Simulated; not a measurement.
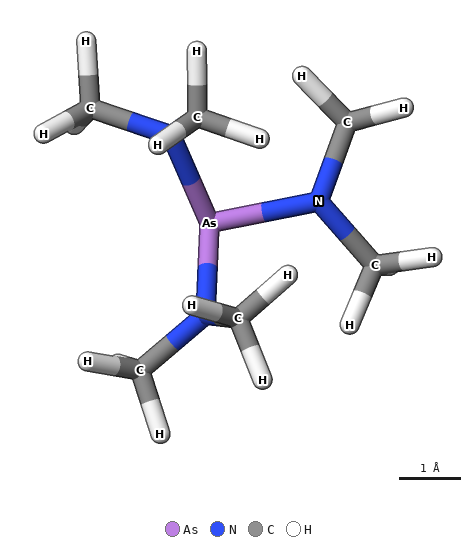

The structure (stick view, seen at a tilt). Bond lengths as drawn: As–N 1.86 to 1.88 Å, C–H 1.10 to 1.11 Å and C–N 1.44 to 1.45 Å.

## C6H18AsN3: single-point calculation

C6H18AsN3 (As(NMe2)3), computed with RKS RPBE-d4/def2-mTZVPP.

The geometry comes from this level: r2SCAN-D4/def2-SVP.

## The input
```yaml
crystal:
  periodic: [false, false, false]
  atoms:
    - {symbol: As, position_ang: [0.096024, 0.202561, 1.053809]}
    - {symbol: N, position_ang: [1.658457, 0.206853, 0.049396]}
    - {symbol: C, position_ang: [2.861942, -0.225631, 0.721959]}
    - {symbol: C, position_ang: [1.680371, 0.023611, -1.383388]}
    - {symbol: H, position_ang: [3.098846, -1.299036, 0.550100]}
    - {symbol: H, position_ang: [2.767686, -0.072377, 1.809504]}
    - {symbol: H, position_ang: [3.736818, 0.359347, 0.375518]}
    - {symbol: H, position_ang: [0.741972, 0.393655, -1.821598]}
    - {symbol: H, position_ang: [2.515590, 0.596438, -1.832683]}
    - {symbol: H, position_ang: [1.813763, -1.039193, -1.679993]}
    - {symbol: N, position_ang: [-0.806182, 1.381148, -0.106947]}
    - {symbol: C, position_ang: [-2.229094, 1.514822, 0.147203]}
    - {symbol: C, position_ang: [-0.168822, 2.672459, -0.288151]}
    - {symbol: H, position_ang: [-2.461653, 2.181146, 1.007959]}
    - {symbol: H, position_ang: [-2.673953, 0.529456, 0.347233]}
    - {symbol: H, position_ang: [-2.726794, 1.945464, -0.741110]}
    - {symbol: H, position_ang: [0.916356, 2.546591, -0.411144]}
    - {symbol: H, position_ang: [-0.567079, 3.158703, -1.197664]}
    - {symbol: H, position_ang: [-0.342705, 3.372225, 0.559975]}
    - {symbol: N, position_ang: [-0.929630, -1.264866, 0.562417]}
    - {symbol: C, position_ang: [-0.916976, -2.395017, 1.463270]}
    - {symbol: C, position_ang: [-1.251027, -1.598806, -0.805519]}
    - {symbol: H, position_ang: [-1.916407, -2.871671, 1.510547]}
    - {symbol: H, position_ang: [-0.654878, -2.067756, 2.482683]}
    - {symbol: H, position_ang: [-0.192661, -3.184816, 1.163720]}
    - {symbol: H, position_ang: [-1.249852, -0.688053, -1.422086]}
    - {symbol: H, position_ang: [-0.538838, -2.327093, -1.249631]}
    - {symbol: H, position_ang: [-2.261263, -2.050173, -0.865389]}
basis:
  gaussian: {orbitals: def2-mTZVPP}
hamiltonian: {xc: {name: RPBE}, dispersion: d4}
scf: {lower_state_search: light}
```

Machine: 6 threads of Intel Xeon @ 2.50GHz, 180 GiB of memory available, shared host.

Launched with:
```bash
dft run in.yaml --threads 6 --pin off --events-out ev --progress --plain --max-ram 7833MiB
```

## What the program printed
```
Functional definition: RPBE
  name "RPBE"
  cite "Hammer, Hansen & Nørskov, Phys. Rev. B 59, 7413 (1999) doi:10.1103/PhysRevB.59.7413"
  cite "Perdew, Burke & Ernzerhof, Phys. Rev. Lett. 77, 3865 (1996) doi:10.1103/PhysRevLett.77.3865"
  parameter kappa = 0.804
  parameter beta = 0.06672455060314922
  exchange = rpbe_x(kappa = kappa, mu = beta*pi^2/3)
  correlation = pbe_c(beta = beta)
2968 factors; their error is unknown
mean field evaluation 1: about -71793.2069 eV, gradient 1.2e2 eV
mean field evaluation 2: about -71663.8474 eV, gradient 2.5e2 eV
mean field evaluation 4: about -71825.7618 eV, gradient 2.5e1 eV
mean field evaluation 8: about -71826.9248 eV, gradient 2.5e-1 eV
mean field evaluation 16: about -71826.8370 eV, gradient 1.5e-3 eV
mean field -71826.83697776 eV, -2639.5875729538 hartree, gradient 6.9e-5 eV, S^2 0.000000; 0 other end points of the search recorded, 0 dependent functions left out
reference -71826.83703090 eV, -2639.5875749067 hartree; 54, 54 occupied and 258, 258 virtual orbitals, 2968 factors
Total energy: -71829.67208799 eV, -2639.6917613331 hartree
```

## Results in brief

```json
{"quantity": "outcome", "value": "converged"}
{"quantity": "total energy", "value": "−71829.6721 eV"}
{"quantity": "mean-field energy", "value": "−71826.8370 eV"}
{"quantity": "dispersion energy", "value": "−2.8351 eV"}
{"quantity": "SCF solution under orbital rotations", "value": "stable"}
{"quantity": "wall time", "value": "8 s (CPU time 40 s)"}
{"quantity": "peak memory", "value": "0.76 GiB"}
```
